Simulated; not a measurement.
# Al3Ni5 (Cmmm): relaxation for a chemical potential

A reference phase for chemical potentials: Al3Ni5 (Cmmm).

Method: plane-wave PAW DFT, r2SCAN; relaxation of a reference phase for chemical potentials; PAW set soft_1.

### 1. The starting structure

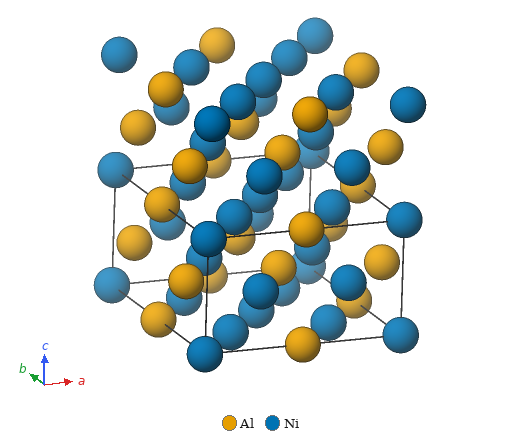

Start, viewed slightly off an axis; aluminium orange, nickel blue. 1×1×2 cells are drawn. This picture shows the conventional cell, with its axes. Some periodic images of atoms are drawn too.

### 2. Reference phase

Cell and atoms are relaxed together, until forces and stress fall under their thresholds.

Contents of r2scan/input.yaml:

```yaml
crystal:
  lattice:
    - [3.2778494, -3.7004715, 0.0]
    - [3.2778494, 3.7004715, 0.0]
    - [0.0, 0.0, 3.7252734]
  atoms:
    - { symbol: Al, position: [0.5, 0.5, 0.0] }
    - { symbol: Al, position: [0.77873701, 0.22126299, 0.5] }
    - { symbol: Al, position: [0.22126299, 0.77873701, 0.5] }
    - { symbol: Ni, position: [0.0, 0.0, 0.0] }
    - { symbol: Ni, position: [0.0, 0.5, 0.0] }
    - { symbol: Ni, position: [0.5, 0.0, 0.0] }
    - { symbol: Ni, position: [0.27589205, 0.27589205, 0.5] }
    - { symbol: Ni, position: [0.72410795, 0.72410795, 0.5] }
basis:
  ecutwfc: 500
  xc_grid: 2
hamiltonian:
  xc: r2scan
  pseudopotentials: { kind: paw, paw: { folder: soft_1 } }
kpoints:
  mp_grid: { grid: [8, 8, 10] }
scf:
  occupations: { method: fermi_dirac, width: 0.05 }
  max_iter: 150
output:
  forces: true
  stress: true
relax:
  f_tol: 0.01
  max_steps: 60
  cell: {}
checkpoint:
  write: "../r2scan.run"
  compress: false
  write_wavefunctions: false
  write_every: 100000
```

Started as:

```sh
$ dft run input.yaml --threads 4 --pin off --max-ram 6594MiB --backend cpu --events-out ev --progress --plain --runs-dir out
```

Numbers of over 12 decimals in the logs are rounded to 6 here.

Output:

```text
[... repeated set-up lines and file paths are left out, and long positions are rounded to six places ...]
Engine: dft, aarch64-unknown-linux-gnu
Pseudopotentials: kind: paw
Pseudopotential: Al, paw, valence charge 3, recommended cutoff 500 eV (meta_gga), soft_1/Al.paw
Pseudopotential: Ni, paw, valence charge 18, recommended cutoff 500 eV (meta_gga), soft_1/Ni.paw
Functional definition: r2SCAN
  parameter k0 = 0.174
  parameter k1 = 0.065
  parameter a1 = 4.9479
  exchange = r2scan_x(k0 = k0, k1 = k1, a1 = a1)
  correlation = r2scan_c
Crystal: 8 atoms, lattice volume = 90.372 Å³
Basis set: ecut = 500 eV, 2291 PW (Γ), exchange–correlation on 80×80×60 points (8 copies of the dense FFT grid, shifted against one another)
Bands: 60, of which v1, the nominal top of the filled ones, is band 50 counted from 1 (49 counted from 0)
Symmetry: 8 space group operations
Space group: Cmmm (ITA 65), of the structure as read, at distance tolerance 4.5e-5 Å
k-points: 126 of 640
Non-local potential: Al, projectors of the file, l = 0: 2, l = 1: 2, l = 2: 1
Non-local potential: Ni, projectors of the file, l = 0: 3, l = 1: 2, l = 2: 3, l = 3: 1
PAW form: soft (Blöchl's): semilocal exchange-correlation on the pseudo side does not see the compensation charge
PAW frozen core: Al, regenerated for the run's functional (the file was generated under x = pbe(κ = 0.804, μ = 0.219515), c = pbe(β = 0.066725))
PAW frozen core: Ni, regenerated for the run's functional (the file was generated under x = pbe(κ = 0.804, μ = 0.219515), c = pbe(β = 0.066725))
PAW one-centre angular grid: Al, 302 points (default); XC on 160 Gauss nodes
PAW one-centre angular grid: Ni, 590 points (default); XC on 160 Gauss nodes
Initial density: superposition of atomic densities (chi_scale 0.1, normalization cell, long waves kept (reshape's long-wave potential 0.00 eV rms))
Initial wavefunctions: pseudopotential atomic-orbital guess
Functional: x = r2scan, c = r2scan; τ floored in thin density (d = 2e-4 eV/Å³)
SCF iter   1: F=—  HF=-30853.173408 eV  |F-HF|=—  |Δ(HF+E_count)|=         —  Δρ=1.02e-1  dr2=8.02e0  dr2_τ=3.72e-1  ethr=3.10e-3  ⟨swp⟩=5.1  Hψ=30072  notcnv=0  defer=26
preconditioner: auto → Kerker (q_TF=auto, 2.770 Å⁻¹)  [metal: Δε(μ)=0.008 eV  Ē_g=7.761 eV  σ=0.050 eV  W_gap=0.04  n_scr=34 (ndim 8)  ℏωp=30.0 eV  f_vac=0.000  D(μ)=3.93/eV (n_scr^D=34)]
SCF iter   2: F=—  HF=-30853.047590 eV  |F-HF|=—  |Δ(HF+E_count)|=   1.26e-1  Δρ=8.13e-2  dr2=2.88e0  dr2_τ=3.49e-2  ethr=3.10e-3  ⟨swp⟩=3.4  Hψ=15904  notcnv=0  defer=390
SCF iter   3: F=—  HF=-30852.469484 eV  |F-HF|=—  |Δ(HF+E_count)|=   5.78e-1  Δρ=2.91e-2  dr2=1.03e0  dr2_τ=5.48e-3  ethr=2.91e-3  ⟨swp⟩=3.0  Hψ=13136  notcnv=0  defer=351
SCF iter   4: F=—  HF=-30852.459051 eV  |F-HF|=—  |Δ(HF+E_count)|=   1.04e-2  Δρ=6.72e-2  dr2=3.08e0  dr2_τ=9.07e-3  ethr=1.04e-3  ⟨swp⟩=3.0  Hψ=14449  notcnv=0  defer=351  recentre
SCF iter   5: F=—  HF=-30852.195759 eV  |F-HF|=—  |Δ(HF+E_count)|=   2.63e-1  Δρ=1.13e-2  dr2=8.47e-2  dr2_τ=6.76e-4  ethr=1.04e-3  ⟨swp⟩=2.9  Hψ=11801  notcnv=0  defer=360
SCF iter   6: F=—  HF=-30852.188964 eV  |F-HF|=—  |Δ(HF+E_count)|=   6.80e-3  Δρ=1.45e-2  dr2=1.36e-1  dr2_τ=7.16e-4  ethr=8.56e-5  ⟨swp⟩=2.9  Hψ=14794  notcnv=0  defer=360
SCF iter   7: F=—  HF=-30852.197201 eV  |F-HF|=—  |Δ(HF+E_count)|=   8.24e-3  Δρ=1.96e-2  dr2=2.48e-1  dr2_τ=7.68e-4  ethr=8.56e-5  ⟨swp⟩=2.6  Hψ=11484  notcnv=0  defer=360
SCF iter   8: F=—  HF=-30852.185153 eV  |F-HF|=—  |Δ(HF+E_count)|=   1.20e-2  Δρ=8.95e-3  dr2=5.05e-2  dr2_τ=8.59e-4  ethr=8.56e-5  ⟨swp⟩=2.0  Hψ=8682  notcnv=0  defer=360
SCF iter   9: F=—  HF=-30852.183119 eV  |F-HF|=—  |Δ(HF+E_count)|=   2.03e-3  Δρ=1.44e-3  dr2=1.20e-3  dr2_τ=3.85e-5  ethr=5.10e-5  ⟨swp⟩=2.0  Hψ=8230  notcnv=0  defer=363
SCF iter  10: F=—  HF=-30852.183141 eV  |F-HF|=—  |Δ(HF+E_count)|=   2.17e-5  Δρ=5.34e-4  dr2=1.94e-4  dr2_τ=1.03e-6  ethr=1.21e-6  ⟨swp⟩=2.0  Hψ=9103  notcnv=0  defer=362
SCF iter  11: F=—  HF=-30852.183115 eV  |F-HF|=—  |Δ(HF+E_count)|=   2.60e-5  Δρ=1.22e-4  dr2=1.07e-5  dr2_τ=4.72e-8  ethr=1.96e-7  ⟨swp⟩=1.4  Hψ=7699  notcnv=0  defer=362
SCF iter  12: F=—  HF=-30852.183106 eV  |F-HF|=—  |Δ(HF+E_count)|=   8.60e-6  Δρ=7.52e-5  dr2=4.30e-6  dr2_τ=2.86e-8  ethr=1.08e-8  ⟨swp⟩=1.4  Hψ=7574  notcnv=0  defer=362
SCF iter  13: F=—  HF=-30852.183107 eV  |F-HF|=—  |Δ(HF+E_count)|=   6.86e-7  Δρ=1.28e-4  dr2=9.49e-6  dr2_τ=3.60e-8  ethr=4.34e-9  ⟨swp⟩=2.0  Hψ=11132  notcnv=0  defer=362  recentre
SCF iter  14: F=—  HF=-30852.183106 eV  |F-HF|=—  |Δ(HF+E_count)|=   9.27e-7  Δρ=3.55e-5  dr2=9.73e-7  dr2_τ=1.60e-8  ethr=4.34e-9  ⟨swp⟩=2.0  Hψ=10296  notcnv=0  defer=362
SCF iter  15: F=-30852.183106 eV  HF=-30852.183106 eV  |F-HF|=7.39e-8  |Δ(HF+E_count)|=   6.75e-8  Δρ=1.03e-5  dr2=7.90e-8  dr2_τ=1.07e-9  ethr=1.01e-10  ⟨swp⟩=4.0  Hψ=29334  notcnv=0
SCF 1 converged in 15 iterations: F = -30852.183106 eV  dr2 = 7.90e-8
  greatest PAW one-centre occupation: 1.001 electrons in one spin orbital (limit 2), on the Ni atom at site 5 (counted from 0), in its partial waves of l = 1
relax step   1: F+E_penalty+E_count = -30852.18310606 eV  Δ(F+E_penalty+E_count) = +0.000e0 eV  max|allowed force component| = 2.160e-2 eV/Å  Δτ_max = 0.0000 Å  P = +0.785 GPa  Ω = 90.372 Å³  (15 SCF iters, dr2 threshold 1.00e-7 eV, accepted)
[... the SCF cycles and remarks between the steps are left out from here to the last step ...]
relax step   2: F+E_penalty+E_count = -30852.18383825 eV  Δ(F+E_penalty+E_count) = -7.322e-4 eV  max|allowed force component| = 1.504e-2 eV/Å  Δτ_max = 0.0013 Å  P = +0.336 GPa  Ω = 90.586 Å³  energy of the carried Pulay correction = -1.172e-4 eV  (7 SCF iters, dr2 threshold 8.00e-7 eV, accepted)
relax step   3: F+E_penalty+E_count = -30852.18402823 eV  Δ(F+E_penalty+E_count) = -1.900e-4 eV  max|allowed force component| = 3.404e-3 eV/Å  Δτ_max = 0.0018 Å  P = -0.025 GPa  Ω = 90.761 Å³  energy of the carried Pulay correction = -2.129e-4 eV  (8 SCF iters, dr2 threshold 5.01e-7 eV, accepted)
relax step   4: F+E_penalty+E_count = -30852.18406949 eV  Δ(F+E_penalty+E_count) = -4.126e-5 eV  max|allowed force component| = 1.072e-3 eV/Å  Δτ_max = 0.0010 Å  P = +0.001 GPa  Ω = 90.750 Å³  energy of the carried Pulay correction = -2.071e-4 eV  (8 SCF iters, dr2 threshold 1.47e-8 eV, accepted)
Initial wavefunctions: pseudopotential atomic-orbital guess (no wavefunctions were taken with the density)
iter 1 solved again at ethr=2.96e-9 eV; its pass at ethr=3.10e-3 eV (dr2=2.93e-6 eV) is discarded
SCF iter   1: F=—  HF=-30852.184278 eV  |F-HF|=—  |Δ(HF+E_count)|=         —  Δρ=3.78e-5  dr2=8.51e-8  dr2_τ=3.10e-8  ethr=2.96e-9  ⟨swp⟩=4.2  Hψ=54271  notcnv=0
SCF iter   2: F=—  HF=-30852.184280 eV  |F-HF|=—  |Δ(HF+E_count)|=   1.84e-6  Δρ=2.42e-5  dr2=1.24e-7  dr2_τ=5.47e-8  ethr=8.59e-11  ⟨swp⟩=2.0  Hψ=13288  notcnv=0
SCF iter   3: F=—  HF=-30852.184281 eV  |F-HF|=—  |Δ(HF+E_count)|=   7.49e-7  Δρ=1.55e-5  dr2=1.25e-7  dr2_τ=3.89e-9  ethr=8.59e-11  ⟨swp⟩=2.0  Hψ=13323  notcnv=0
SCF iter   4: F=—  HF=-30852.184281 eV  |F-HF|=—  |Δ(HF+E_count)|=   2.17e-8  Δρ=8.67e-6  dr2=5.03e-8  dr2_τ=1.82e-10  ethr=8.59e-11  ⟨swp⟩=2.0  Hψ=11668  notcnv=0
SCF iter   5: F=—  HF=-30852.184281 eV  |F-HF|=—  |Δ(HF+E_count)|=   3.14e-9  Δρ=1.45e-6  dr2=1.20e-9  dr2_τ=4.77e-11  ethr=5.08e-11  ⟨swp⟩=1.0  Hψ=7561  notcnv=0
SCF iter   6: F=—  HF=-30852.184281 eV  |F-HF|=—  |Δ(HF+E_count)|=  9.53e-10  Δρ=1.54e-6  dr2=1.42e-9  dr2_τ=6.83e-11  ethr=1.21e-12  ⟨swp⟩=2.0  Hψ=13851  notcnv=0
SCF iter   7: F=—  HF=-30852.184281 eV  |F-HF|=—  |Δ(HF+E_count)|=  6.48e-10  Δρ=1.99e-6  dr2=2.71e-9  dr2_τ=3.03e-11  ethr=1.21e-12  ⟨swp⟩=2.0  Hψ=10444  notcnv=0
SCF iter   8: F=-30852.184281 eV  HF=-30852.184281 eV  |F-HF|=2.91e-11  |Δ(HF+E_count)|=  8.73e-11  Δρ=2.33e-7  dr2=3.79e-11  dr2_τ=9.40e-13  ethr=1.00e-12  ⟨swp⟩=3.8  Hψ=31582  notcnv=0
SCF 5 converged in 8 iterations: F = -30852.184281 eV  dr2 = 3.79e-11
relax step   5: F+E_penalty+E_count = -30852.18428080 eV  Δ(F+E_penalty+E_count) = -2.113e-4 eV  max|allowed force component| = 1.141e-3 eV/Å  Δτ_max = 0.0000 Å  P = +0.003 GPa  Ω = 90.750 Å³  stress off target by 8.72e-3 GPa  SCF on the basis re-selected at this cell (its energy is not comparable with the rows above)  (8 SCF iters)
basis re-selected at this cell: Δ(F+E_penalty+E_count) = -2.113e-4 eV, ΔP = +0.002 GPa vs the last step (what re-selecting the basis moved, of the pressure what is left beyond the Pulay correction that the steps carried, after the strain that the cell walked [...]
SCF converged after 8 iterations
Free energy (F): -30852.184281 eV
Harris-Foulkes:  -30852.184281 eV  (|F-HF|=2.91e-11)
Internal energy: -30852.153192 eV  (E = F + TS)
E sigma→0 (E₀):  -30852.168736 eV
Entropy (-TS):   -0.031089 eV (-3.886 meV/atom)
Fermi energy:    15.100471 eV
--- Per-component energies (eV) ---
  E_band       = -1729.815112
  E_kinetic    = 1787.938888
  E_local      = -17740.645851  (includes V_loc(G=0)·N_el)
  E_nonlocal   = -542.556767
  E_hartree    = 9394.316087
  E_xc         = -656.506604
  E_vxc        = -909.440537  (∫ρ·V_xc dr)
  E_paw        = -9779.780222  (= ΣΔE_a)
  E_vpaw       = -3173.680879  (= ΣTr[D̂ρ^β])
  E_aug_tail   = 0.002435  (compensation charges beyond the density's cutoff)
  E_vtau       = 59.935686  (kinetic-family band-sum trace: ∫τ·v_τ [+ j·A + Jᵃ·Aᵃ] dr)
  E_ewald      = -13313.240497
  E_core_change = -1.680661  (= ΣΔE_core)
  E_smearing   = -0.031089  (= −TS)
  E_closure    = 0.000000  (closes the sum)
  Σ components = -30852.184281   (vs F -30852.184281, Δ=0.00e0)
--- Forces (eV/Å), atoms counted from 1 ---
  atom   1  Al    -0.00000000     0.00000000     0.00000000
  atom   2  Al     0.00000000    -0.00108212     0.00000000
  atom   3  Al     0.00000000     0.00108212     0.00000000
  atom   4  Ni     0.00000000     0.00000000     0.00000000
  atom   5  Ni    -0.00000000     0.00000000     0.00000000
  atom   6  Ni     0.00000000    -0.00000000     0.00000000
  atom   7  Ni    -0.00114053     0.00000000     0.00000000
  atom   8  Ni     0.00114053     0.00000000     0.00000000
  max |Σ_I F_I| component: 2.17e-19 eV/Å
--- Stress (GPa, compression-positive) ---
        0.008720       0.000000       0.000000
        0.000000       0.000280       0.000000
        0.000000       0.000000       0.000897
  P = ⅓ Tr σ = 0.0033 GPa (0.033 kbar)
--- Relaxed structure (4 steps of the walk, 4 accepted, 1 SCFs on fresh bases) ---
  F+E_penalty+E_count = -30852.18428080 eV   max|allowed force component| = 1.141e-3 eV/Å   (the final SCF, on the basis selected at the relaxed cell)
  cell:  # Å, volume = 90.7502 Å³
    - [3.289162, -3.698682, 0.0]
    - [3.289162, 3.698682, 0.0]
    - [0.0, 0.0, 3.729799]
  atoms:
    - { symbol: Al, position: [0.5, 0.5, 0.0] }
    - { symbol: Al, position: [0.779193, 0.220807, 0.5] }
    - { symbol: Al, position: [0.220807, 0.779193, 0.5] }
    - { symbol: Ni, position: [0.0, 0.0, 0.0] }
    - { symbol: Ni, position: [0.0, 0.5, 0.0] }
    - { symbol: Ni, position: [0.5, 0.0, 0.0] }
    - { symbol: Ni, position: [0.276488, 0.276488, 0.5] }
    - { symbol: Ni, position: [0.723512, 0.723512, 0.5] }
```

Elapsed: 1.9 min, on 4 threads of Arm Neoverse V2, shared host; peak memory 0.93 GiB.

This run has no spin polarisation, although Ni can carry a moment.

Step by step:

```csv
step,energy less that of the first step (eV),largest force component (eV/Å),pressure (GPa),volume (Å³)
1,0.0000,0.0216,0.79,90.37
2,-0.0007,0.0150,0.34,90.59
3,-0.0009,0.0034,-0.02,90.76
4,-0.0010,0.0011,0.00,90.75
5*,-0.0012,0.0011,0.00,90.75
```

Relaxation steps marked * repeat the geometry before them on a plane-wave basis chosen anew for their cell, so energy and pressure can jump there.

The run keeps the 8 symmetry operations that it works with, so distortions that break them were not tested.

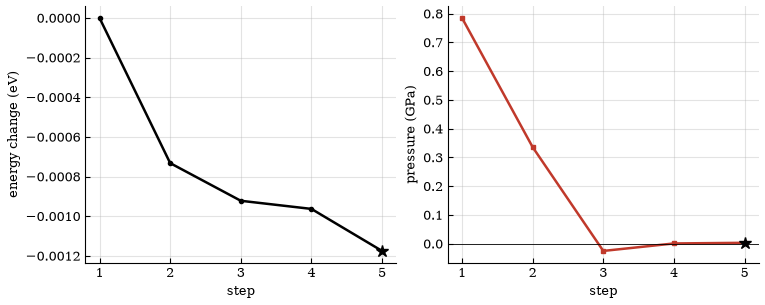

Energy and pressure along the relaxation. Stars mark steps on a basis chosen anew.

```
conventional cell, symmetrised  before  after  change
                         a (Å)   6.556  6.578  +0.3 %
                         b (Å)   7.401  7.397  -0.0 %
                         c (Å)   3.725  3.730  +0.1 %
              volume (Å³/atom)   11.30  11.34  +0.4 %
```

The relaxed structure:

```xyz
8
Lattice="3.2892 -3.6987 0.0000 3.2892 3.6987 0.0000 0.0000 0.0000 3.7298" Properties=species:S:1:pos:R:3 pbc="T T T"
Al    3.2892    0.0000    0.0000
Al    3.2892   -2.0653    1.8649
Al    3.2892    2.0653    1.8649
Ni    0.0000    0.0000    0.0000
Ni    1.6446    1.8493    0.0000
Ni    1.6446   -1.8493    0.0000
Ni    1.8188    0.0000    1.8649
Ni    4.7595    0.0000    1.8649
```

This step gave:

| Item | Value |
| --- | --- |
| energy per atom on the program's zero | -3856.5211 eV |

### 3. Results

| Item | Value |
| --- | --- |
| formation energy from Al (fcc) and Ni (fcc) | -0.557 eV/atom |
| volume per atom, start and end | 11.30 and 11.34 Å³ |
| cell vectors at the end, lengths | 4.950, 4.950, 3.730 Å |

What this shows: The cell grew by 0.4 % in volume. The energy per atom is on the program's own zero and has a meaning only in differences between runs alike.

[Logs are printed without paths, hosts, clocks, repeated set-up lines and the standing remarks that a program may print on its own settings, such as how far it seeks lower states.]

[Elemental Th, Pa, Ac and Ra were run at their measured lattice, without relaxation.]

[Hosts, paths, dates, database ids (printed as entryN), source tags and the programs' standing remarks are cut or masked in the printed files.]
